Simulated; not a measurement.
## HfN: single-point calculation

The run: single-point calculation of HfN (P6₃/mmc, 4 atoms in the cell). Method and program: DFT PBE, scalar-relativistic, plane waves, PAW, spin-polarised.

The structure derives from a Materials Project entry. It belongs to a series of runs on one base structure; here: as before, with the keys of group xc set back to the reference's.

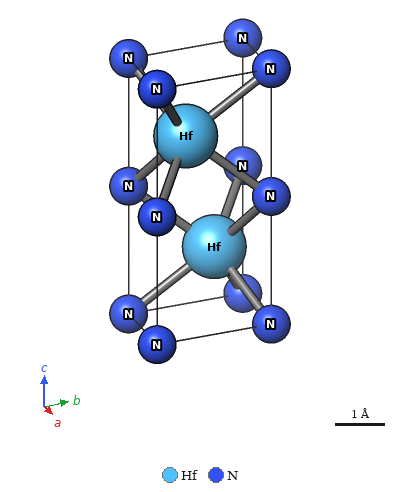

**Figure 1.** The structure as given in the input (ball-and-stick view of the cell of the calculation, seen slightly off an axis).

### Input
```yaml
crystal:
  lattice:
    - [3.1339080219, 0.0, 0.0]
    - [-1.566954011, 2.7140439601, 0.0]
    - [0.0, 0.0, 5.41676772]
  atoms:
    - { symbol: Hf, position: [0.6666666667, 0.3333333333, 0.75], spin: -1.0 }
    - { symbol: Hf, position: [0.3333333333, 0.6666666667, 0.25], spin: -1.0 }
    - { symbol: "N", position: [0.0, 0.0, 0.0] }
    - { symbol: "N", position: [0.0, 0.0, 0.5] }
basis:
  ecutwfc: 420
kpoints:
  mp_grid: { grid: [6, 6, 4] }
hamiltonian:
  xc: pbe
scf:
  occupations: { method: gaussian, width: 0.11 }
  lower_state_search: "off"
  max_iter: 79
output:
  forces: true
  stress: true
  eigenvalues: true
  populations: true
magnetization:
  spin_polarized: true
```

Machine: 1 thread of an Arm (aarch64) CPU, shared host.

Command:
```bash
dft run input.yaml --threads 1 --pin off --max-ram 1331MiB --backend cpu --events-out ev --progress --plain --runs-dir out
```

### Output
```
Engine: dft, aarch64-unknown-linux-gnu
Pseudopotentials: kind: paw
Pseudopotential: Hf, paw, valence charge 26, recommended cutoff 420 eV (normal), Hf.paw
Pseudopotential: N, paw, valence charge 5, recommended cutoff 420 eV (normal), N.paw
Functional definition: PBE
  parameter kappa = 0.804
  parameter beta = 0.06672455060314922
  exchange = pbe_x(kappa = kappa, mu = beta*pi^2/3)
  correlation = pbe_c(beta = beta)
Crystal: 4 atoms, lattice volume = 46.073 Å³
Basis set: ecut = 420 eV, 895 PW (Γ), exchange–correlation on 48×48×80 points (8 copies of the dense FFT grid, shifted against one another)
Bands: 39, of which v1, the nominal top of the filled ones, is band 31 counted from 1 (30 counted from 0)
Symmetry: 24 space group operations
Space group: P63/mmc (ITA 194), of the structure as read, at distance tolerance 3.6e-5 Å
Magnetic group: BNS 194.263 (UNI 1493), of the structure as read, at distance tolerance 3.6e-5 Å
k-points: 21 of 144
Non-local potential: Hf, projectors of the file, l = 0: 3, l = 1: 2, l = 2: 2, l = 3: 3
Non-local potential: N, projectors of the file, l = 0: 2, l = 1: 2, l = 2: 1
PAW form: soft (Blöchl's): semilocal exchange-correlation on the pseudo side does not see the compensation charge
PAW one-centre angular grid: Hf, 590 points (default); XC on 64 Gauss nodes
PAW one-centre angular grid: N, 110 points (default); XC on 64 Gauss nodes
Initial density: superposition of atomic densities (chi_scale 0.1, normalization cell, long waves kept (reshape's long-wave potential 0.00 eV rms))
Starting moments: Σ|m| = 2 μB on 2 of 4 sites
Initial wavefunctions: pseudopotential atomic-orbital guess
Functional: x = pbe(κ = 0.804, μ = 0.2195149727645171), c = pbe(β = 0.06672455060314922)
iter 1 solved again at ethr=1.07e-3 eV; its pass at ethr=3.10e-3 eV (dr2=6.65e-1 eV) is discarded
SCF iter   1: F=—  HF=-32217.073310 eV  |F-HF|=—  |Δ(HF+E_count)|=         —  Δρ=7.37e-2 (↑6.73e-2 ↓7.37e-2)  dr2=6.62e-1  dr2_m=1.84e0  M=-0.137 μB ∫|m|=0.183 μB  β_m=0.30  ethr=1.07e-3  ⟨swp⟩=1.0  Hψ=7065  notcnv=0
preconditioner: auto → Resta (q_TF=auto, 2.867 Å⁻¹)  ε∞=6.0  [insulator: Δε(μ)=0.123 eV  Ē_g=18.695 eV  σ=0.110 eV  W_gap=0.57  n_scr=22 (ndim 8)  ℏωp=41.7 eV  f_vac=0.000  D(μ)=1.10/eV (n_scr^D=2)  ε∞_Penn≈6.0]
spin=Collinear: Resta preconditioning applied to the charge; magnetization (m = ρ↑ − ρ↓) channel mixes plain (no charge-response kernel on spin).
SCF iter   2: F=—  HF=-32217.137565 eV  |F-HF|=—  |Δ(HF+E_count)|=   6.43e-2  Δρ=5.17e-2 (↑4.82e-2 ↓5.17e-2)  dr2=2.66e-1  dr2_m=9.21e-1  M=-0.122 μB ∫|m|=0.156 μB  β_m=0.30  ethr=1.07e-3  ⟨swp⟩=2.0  Hψ=2047  notcnv=0
SCF iter   3: F=—  HF=-32217.193915 eV  |F-HF|=—  |Δ(HF+E_count)|=   5.63e-2  Δρ=3.40e-2 (↑3.39e-2 ↓3.40e-2)  dr2=4.22e-2  dr2_m=4.60e-1  M=-0.105 μB ∫|m|=0.130 μB  β_m=0.30  ethr=4.29e-4  ⟨swp⟩=2.0  Hψ=2447  notcnv=0  defer=26
SCF iter   4: F=—  HF=-32217.224278 eV  |F-HF|=—  |Δ(HF+E_count)|=   3.04e-2  Δρ=2.38e-2 (↑2.38e-2 ↓2.30e-2)  dr2=1.24e-3  dr2_m=2.30e-1  M=-0.090 μB ∫|m|=0.108 μB  β_m=0.30  ethr=6.80e-5  ⟨swp⟩=1.9  Hψ=1917  notcnv=0  defer=26
SCF iter   5: F=—  HF=-32217.238917 eV  |F-HF|=—  |Δ(HF+E_count)|=   1.46e-2  Δρ=1.68e-2 (↑1.68e-2 ↓1.63e-2)  dr2=5.39e-4  dr2_m=1.15e-1  M=-0.077 μB ∫|m|=0.090 μB  β_m=0.30  ethr=2.00e-6  ⟨swp⟩=2.0  Hψ=2588  notcnv=0  defer=27
SCF iter   6: F=—  HF=-32217.246483 eV  |F-HF|=—  |Δ(HF+E_count)|=   7.57e-3  Δρ=1.18e-2 (↑1.18e-2 ↓1.17e-2)  dr2=1.97e-5  dr2_m=5.81e-2  M=-0.065 μB ∫|m|=0.076 μB  β_m=0.30  ethr=8.69e-7  ⟨swp⟩=2.0  Hψ=2858  notcnv=0  defer=27
SCF iter   7: F=—  HF=-32217.250318 eV  |F-HF|=—  |Δ(HF+E_count)|=   3.83e-3  Δρ=8.35e-3 (↑8.31e-3 ↓8.35e-3)  dr2=6.97e-6  dr2_m=2.93e-2  M=-0.056 μB ∫|m|=0.064 μB  β_m=0.30  ethr=3.18e-8  ⟨swp⟩=2.0  Hψ=2703  notcnv=0  defer=27
Mixer restart at iter 7: flushing history
spin-set hold released at iteration 7 (site moments contracting): the magnetisation degrees of freedom join the quasi-Newton model from the next iteration; the mixer history was flushed
SCF iter   8: F=—  HF=-32217.252326 eV  |F-HF|=—  |Δ(HF+E_count)|=   2.01e-3  Δρ=5.93e-3 (↑5.91e-3 ↓5.93e-3)  dr2=4.26e-6  dr2_m=1.48e-2  M=-0.048 μB ∫|m|=0.054 μB  β_m=0.65  ethr=1.12e-8  ⟨swp⟩=2.0  Hψ=2863  notcnv=0  defer=27
SCF iter   9: F=—  HF=-32217.254667 eV  |F-HF|=—  |Δ(HF+E_count)|=   2.34e-3  Δρ=2.54e-4 (↑2.52e-4 ↓2.54e-4)  dr2=3.46e-7  dr2_m=2.68e-5  M=-0.020 μB ∫|m|=0.021 μB  β_m=0.82  ethr=6.87e-9  ⟨swp⟩=3.0  Hψ=3660  notcnv=0  defer=27
SCF iter  10: F=—  HF=-32217.254741 eV  |F-HF|=—  |Δ(HF+E_count)|=   7.38e-5  Δρ=1.54e-4 (↑1.54e-4 ↓1.50e-4)  dr2=1.02e-7  dr2_m=9.71e-6  M=-0.013 μB ∫|m|=0.013 μB  β_m=0.91  ethr=5.58e-10  ⟨swp⟩=3.1  Hψ=3644  notcnv=0  defer=27
SCF iter  11: F=—  HF=-32217.254794 eV  |F-HF|=—  |Δ(HF+E_count)|=   5.34e-5  Δρ=4.81e-5 (↑4.81e-5 ↓3.81e-5)  dr2=1.52e-6  dr2_m=4.32e-7  M=-0.003 μB ∫|m|=0.003 μB  β_m=0.71  ethr=1.61e-10  ⟨swp⟩=9.9  Hψ=9190  notcnv=0
SCF iter  12: F=—  HF=-32217.254794 eV  |F-HF|=—  |Δ(HF+E_count)|=   7.01e-7  Δρ=2.46e-5 (↑2.45e-5 ↓2.46e-5)  dr2=1.65e-8  dr2_m=2.48e-7  M=-0.002 μB ∫|m|=0.002 μB  β_m=0.85  ethr=1.61e-10  ⟨swp⟩=3.9  Hψ=8152  notcnv=0
iter 13 did not close the SCF: its close was put off for a magnetic moment that had not settled (scf_convergence_deferred on its scf_iter line)
SCF iter  13: F=-32217.254795 eV  HF=-32217.254795 eV  |F-HF|=1.21e-8  |Δ(HF+E_count)|=   9.40e-7  Δρ=6.28e-6 (↑1.86e-6 ↓6.28e-6)  dr2=1.75e-8  dr2_m=4.55e-9  M=-0.000 μB ∫|m|=0.000 μB  β_m=0.83  ethr=2.66e-11  ⟨swp⟩=5.6  Hψ=7106  notcnv=0
iter 14 did not close the SCF: its close was put off for a magnetic moment that had not settled (scf_convergence_deferred on its scf_iter line)
SCF iter  14: F=-32217.254795 eV  HF=-32217.254795 eV  |F-HF|=1.94e-9  |Δ(HF+E_count)|=   2.20e-9  Δρ=1.64e-6 (↑1.64e-6 ↓5.42e-7)  dr2=1.49e-9  dr2_m=2.47e-10  M=0.000 μB ∫|m|=0.000 μB  β_m=0.79  ethr=2.66e-11  ⟨swp⟩=2.4  Hψ=5648  notcnv=0
SCF iter  15: F=-32217.254795 eV  HF=-32217.254795 eV  |F-HF|=8.73e-11  |Δ(HF+E_count)|=  3.78e-10  Δρ=3.88e-7 (↑3.88e-7 ↓1.70e-7)  dr2=4.54e-11  dr2_m=2.58e-11  M=0.000 μB ∫|m|=0.000 μB  ethr=2.40e-12  ⟨swp⟩=1.8  Hψ=4456  notcnv=0
WARN: the starting moments were not kept: the SCF closed with an absolute magnetisation of 1.5e-5 μB, where they sum to 2 μB in size (2 sites). That is at most 0.1 of that sum. Measured as dr2_m measures the in/out step, that magnetisation stands 1.9e-11 eV from none, at or under the dr2_threshold of 1.0e-7 eV: it is no larger than a step whose dr2_m would equal this threshold. The system may hold no moment; this SCF shows only that its start led to no more than that. To try another start: raise the starting moments (crystal.atoms[].spin, magnetization.per_species, magnetization.initial_magnetization, or on a non-collinear deck that types none of these the spinor_matrix: blocks that start its atoms; where the total moment is fixed, keep their sum and leave initial_magnetization as it is; typed ones take the place of any that the run laid by itself, positive ones on a crystal's lanthanoids without a Hubbard term where scf.initial_density.shell_occupations: [] is typed) or, if the notice of its spin-set hold's release reads "site moments contracting" or "site moments show no strong build", lengthen the hold (scf.mixing.spin_hold: { on: { confirm: 4 } }). Each may lead to a state that holds a moment. A second SCF, from the converged charge density, with the starting moments and any scf.initial_density.shell_occupations laid on it anew, would have followed, and was not run: the deck does not ask for one (magnetization.retry_lost_moments is false, the default). To let it run, set magnetization.retry_lost_moments: true and run the deck again, where that key's refused combinations let it; where memory then withholds it, that run's warning says so.
SCF 1 converged in 15 iterations: F = -32217.254795 eV  dr2 = 4.54e-11
  greatest PAW one-centre occupation: 0.998 electrons in one spin orbital (limit 2), on the Hf atom at site 1 (counted from 0), in its partial waves of l = 0
```

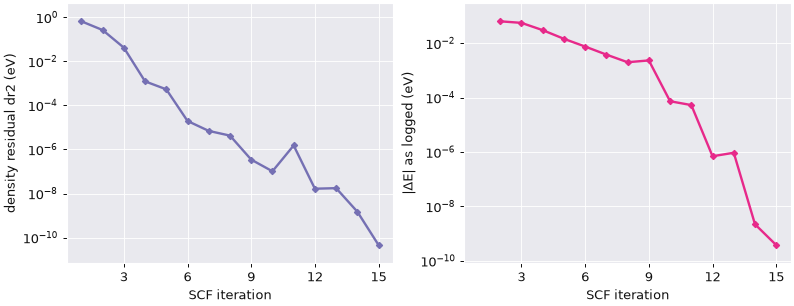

**Figure 2.** Convergence of the self-consistent field: density residual dr2 and size of the energy change against the SCF iteration. The residual comes down, with one marked jump up, by a factor of about 15, at step 11.

```
SCF converged after 15 iterations
Magnetization: 0.0000 μB (31.0000 up, 31.0000 down)
Absolute magnetization: 0.0000 μB (∫|ρ↑−ρ↓|, with the PAW one-centre terms)
Spin contamination: 0.0000 ħ² per cell (⟨S²⟩ above its minimum at these occupations)
Per-site moments (μB) at R_I (Å): [(1.7721451028110773e-6, 0.9322526416876131), (1.7721451027919854e-6, 0.9322526416876131), (-3.1326254468312345e-7, 0.9322526416876131), (-3.132625448065405e-7, 0.9322526416876131)]
Free energy (F): -32217.254795 eV
Harris-Foulkes:  -32217.254795 eV  (|F-HF|=8.73e-11)
Internal energy: -32217.243964 eV  (E = F + TS)
E sigma→0 (E₀):  -32217.249379 eV
Entropy (-TS):   -0.010830 eV (-2.708 meV/atom)
Fermi energy:    23.315747 eV
--- Per-component energies (eV) ---
  E_band       = 363.299090
  E_kinetic    = 1114.530337
  E_local      = -9439.790737  (includes V_loc(G=0)·N_el)
  E_nonlocal   = -2396.649308
  E_hartree    = 4483.595922
  E_xc         = -723.702720
  E_vxc        = -690.208043  (∫ρ·V_xc dr)
  E_paw        = -14109.801632  (= ΣΔE_a)
  E_vpaw       = 2808.224517  (= ΣTr[D̂ρ^β])
  E_aug_tail   = 0.000193  (compensation charges beyond the density's cutoff)
  E_ewald      = -11145.426019
  E_smearing   = -0.010830  (= −TS)
  E_closure    = -0.000000  (closes the sum)
  Σ components = -32217.254795   (vs F -32217.254795, Δ=0.00e0)
--- Forces (eV/Å), atoms counted from 1 ---
  atom   1  Hf    -0.00000000    -0.00000000     0.00000000
  atom   2  Hf     0.00000000     0.00000000     0.00000000
  atom   3  N     -0.00000000     0.00000000    -0.00000000
  atom   4  N     -0.00000000     0.00000000     0.00000000
  max |Σ_I F_I| component: 9.25e-18 eV/Å
--- Stress (GPa, compression-positive) ---
        5.814433       0.000000       0.000000
        0.000000       5.814433       0.000000
        0.000000       0.000000       7.052689
  P = ⅓ Tr σ = 6.2272 GPa (62.272 kbar)
--- Band table (eV; the first three rows and the last of 42) ---
  k-point 0 ↑: bands = ["-38.8972", "-38.8492", "-8.2545", "-7.3922", "-7.2977", "-7.2977", "-7.2376", "-7.2376", "6.2821", "9.1278", "11.1699", "11.1707", "11.1826", "11.1826", "11.2300", "11.2422", "11.2422", "11.2434", "11.2434", "11.2629", "11.2629", "11.3127", "11.3146", "11.3497", "14.8602", "18.7095", "18.7095", "19.9178", "19.9178", "21.7438", "22.8453", "24.1757", "24.1757", "24.5338", "25.3145", "25.3145", "25.5140", "29.0496", "29.0496"]
  k-point 1 ↑: bands = ["-38.8902", "-38.8563", "-8.1375", "-7.5288", "-7.2889", "-7.2889", "-7.2464", "-7.2464", "6.6278", "8.5893", "11.1784", "11.1841", "11.1841", "11.1843", "11.2204", "11.2204", "11.2317", "11.2543", "11.2543", "11.2741", "11.2741", "11.2968", "11.3130", "11.3143", "15.6707", "18.7855", "18.7855", "19.5893", "19.5893", "19.8353", "24.1198", "24.9038", "24.9038", "25.2511", "25.5734", "25.8555", "25.8555", "28.3637", "28.3637"]
  k-point 2 ↑: bands = ["-38.8733", "-38.8733", "-7.8428", "-7.8428", "-7.2677", "-7.2677", "-7.2677", "-7.2677", "7.5256", "7.5256", "11.1937", "11.1937", "11.1958", "11.1958", "11.1958", "11.1958", "11.2430", "11.2430", "11.2716", "11.2716", "11.2716", "11.2716", "11.3136", "11.3136", "17.5332", "17.5332", "19.0791", "19.0791", "19.0791", "19.0791", "25.2970", "25.2970", "26.3519", "26.3519", "26.3519", "26.3519", "26.4699", "26.4699", "27.8147"]
  k-point 20 ↓: bands = ["-38.8155", "-38.8155", "-7.9271", "-7.9271", "-7.8892", "-7.8892", "-7.4755", "-7.4755", "8.3191", "8.3191", "11.2216", "11.2216", "11.2235", "11.2235", "11.2350", "11.2350", "11.2489", "11.2489", "11.2509", "11.2509", "11.2835", "11.2835", "11.3342", "11.3342", "16.2517", "16.2517", "18.4741", "18.4741", "19.0655", "19.0655", "23.9733", "23.9733", "26.4847", "26.4847", "29.3263", "29.3263", "29.5516", "29.5516", "30.0601"]
--- Löwdin populations: 4 sites ---
  site symbol       q [e]    m [muB]
     0     Hf     25.2867     0.0000
     1     Hf     25.2867     0.0000
     2      N      5.6471    -0.0000
     3      N      5.6471    -0.0000
  spilling = 0.002136 (of n_electrons = 62.000000)
```

### File populations.tsv
```
# site	symbol	l	j	q_up	q_dn
# orbitals = lowdin
# n_electrons = 62.000000
# spilling = 0.002136
0	Hf	0_5S	-	0.974984	0.974984
0	Hf	0_6S	-	0.229027	0.229027
0	Hf	1_5P	-	2.989472	2.989472
0	Hf	2_5D	-	1.453609	1.453603
0	Hf	3_4F	-	6.996240	6.996240
1	Hf	0_5S	-	0.974984	0.974984
1	Hf	0_6S	-	0.229027	0.229027
1	Hf	1_5P	-	2.989472	2.989472
1	Hf	2_5D	-	1.453609	1.453603
1	Hf	3_4F	-	6.996240	6.996240
2	N	0_2S	-	0.721326	0.721326
2	N	1_2P	-	2.102234	2.102235
3	N	0_2S	-	0.721326	0.721326
3	N	1_2P	-	2.102234	2.102235
```

### Summary

| quantity | value |
| --- | --- |
| outcome | converged |
| space group (tolerance 0.01 Å) | P6₃/mmc (194) |
| electrons treated | 62 |
| free energy | −32217.2548 eV |
| Fermi energy | 23.316 eV |
| gap on the k-point mesh | none (metallic) |
| net moment of the cell | 0.00 μB |
| integrated absolute moment | 0.00 μB |
| pressure | 6.23 GPa |
| largest force (length of the vector) | under 0.001 eV/Å |
| wall time | 11 s |
| peak memory | 0.34 GiB |

Warnings of the run: some starting moments were not kept. Spin–orbit coupling is left out, which matters for Hf. The cell is under a pressure of 6.2 GPa at this level, so it is not at its equilibrium volume.
